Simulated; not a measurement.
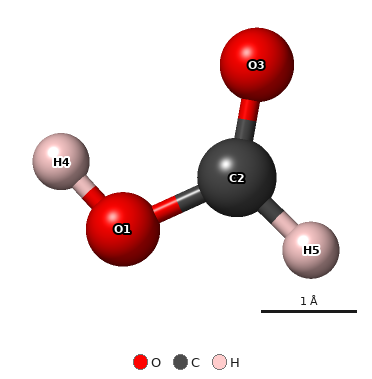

*The structure (ball-and-stick view, seen on its broad side; atoms are numbered from 1 in the order of the input).*

Bond lengths as drawn: C–H 1.10 Å, C–O 1.20 to 1.32 Å and H–O 0.97 Å.

# CH₂O₂: single-point calculation

The run: single-point calculation of CH₂O₂. Method and program: RKS B3LYP-D4/def2-TZVPPD.

The input adds 2 ghost centres (basis functions without nuclei or electrons, not drawn) at the places of a partner molecule, so the energy is that in the basis of the pair. The geometry: rigid move from PBE0-D4/def2-TZVP.

**The input**
```yaml
crystal:
  periodic: [false, false, false]
  atoms:
    - {symbol: O, position_ang: [0.253288, 0.067224, 1.745979]}
    - {symbol: C, position_ang: [0.230510, 0.062535, 0.426078]}
    - {symbol: O, position_ang: [-0.739765, -0.202699, -0.236336]}
    - {symbol: H, position_ang: [-0.630196, -0.175013, 2.064803]}
    - {symbol: H, position_ang: [1.208858, 0.331224, 0.010732]}
basis:
  gaussian:
    orbitals: "def2-TZVPPD.json"
    ghost_atoms:
      - {symbol: F, position_ang: [0.023001, 0.009762, -2.636917]}
      - {symbol: H, position_ang: [-0.379497, -0.101835, -1.793066]}
hamiltonian: {xc: {name: B3LYP}, dispersion: d4}
```

Command:
```bash
dft run in.yaml --threads 4 --pin off --events-out ev --progress --plain --max-ram 9574MiB
```

**What the program printed**
```
Functional definition: B3LYP
  name "B3LYP"
  cite "Stephens, Devlin, Chabalowski & Frisch, J. Phys. Chem. 98, 11623 (1994) doi:10.1021/j100096a001"
  cite "Becke, Phys. Rev. A 38, 3098 (1988) doi:10.1103/PhysRevA.38.3098"
  cite "Lee, Yang & Parr, Phys. Rev. B 37, 785 (1988) doi:10.1103/PhysRevB.37.785"
  cite "Vosko, Wilk & Nusair, Can. J. Phys. 58, 1200 (1980) doi:10.1139/p80-159"
  parameter a0 = 0.2
  parameter ax = 0.72
  parameter ac = 0.81
  exchange = (1 - a0 - ax)*slater_x + ax*b88_x + a0*exact_x
  correlation = (1 - ac)*vwn_rpa_c + ac*lyp_c
904 factors; their error is unknown
mean field evaluation 1: about -5160.7238 eV, gradient 5.9e1 eV
mean field evaluation 2: about -5150.0999 eV, gradient 9.6e1 eV
mean field evaluation 4: about -5166.0582 eV, gradient 6.4e0 eV
mean field evaluation 8: about -5166.1243 eV, gradient 4.0e-1 eV
mean field -5166.12446059 eV, -189.8515722018 hartree, gradient 3.1e-5 eV, S^2 0.000000; 0 other end points of the search recorded, 0 dependent functions left out
reference -5166.12469613 eV, -189.8515808577 hartree; 12, 12 occupied and 196, 196 virtual orbitals, 904 factors
Total energy: -5166.19693585 eV, -189.8542356183 hartree
```

**Summary**

```tsv
quantity	value
outcome	converged
total energy	−5166.1969 eV
mean-field energy	−5166.1247 eV
dispersion energy	−0.0722 eV
SCF solution under orbital rotations	stable
hardware	4 threads of Intel Xeon, 31 GiB of memory available, shared host
wall time	1.4 s (CPU time 4.6 s)
peak memory	0.45 GiB
```
